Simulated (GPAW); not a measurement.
# HfO₂: electron bands

HfO₂ in the tetragonal space group P4₂/nmc, with a = 3.558 Å and c = 5.172 Å. The bands below were calculated in GPAW with the PBEsol functional (8 × 8 × 6 k-points). Dots are the computed points. Zero is the top of the valence band.

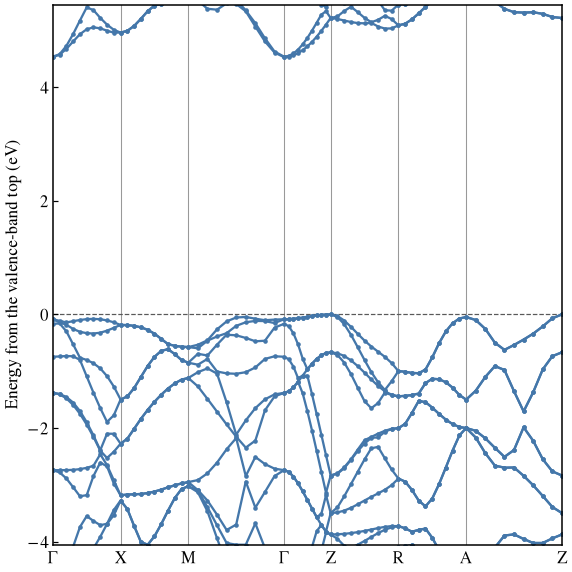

Along this path the valence-band top lies at Z and the conduction-band bottom at Γ. The gap between them is 4.53 eV and indirect; the smallest vertical gap is 4.61 eV, at Γ. PBEsol as a rule gives too small a gap, so the measured one is probably larger. No spin–orbit coupling is included, which for Hf changes the bands noticeably. Pure HfO₂ takes this form only at high temperature.

```
point  highest filled (eV)  lowest empty (eV)  difference (eV)
    Γ                −0.09               4.53             4.61
    X                −0.18               4.96             5.15
    M                −0.57               5.62             6.20
    Z                 0.00               5.22             5.22
    R                −1.00               5.09             6.09
    A                −0.05               5.81             5.85
```

Some of these levels lie outside the frame of the plot.

The run (GPAW, SCF and bands, PBEsol, LCAO, HfO2, 6 atoms, k-mesh 8×8×6, dense mesh 10×10×8) took 3.2 min on 4 MPI ranks of Intel Xeon Platinum 8375C at 2.90GHz (Ice Lake), shared host.
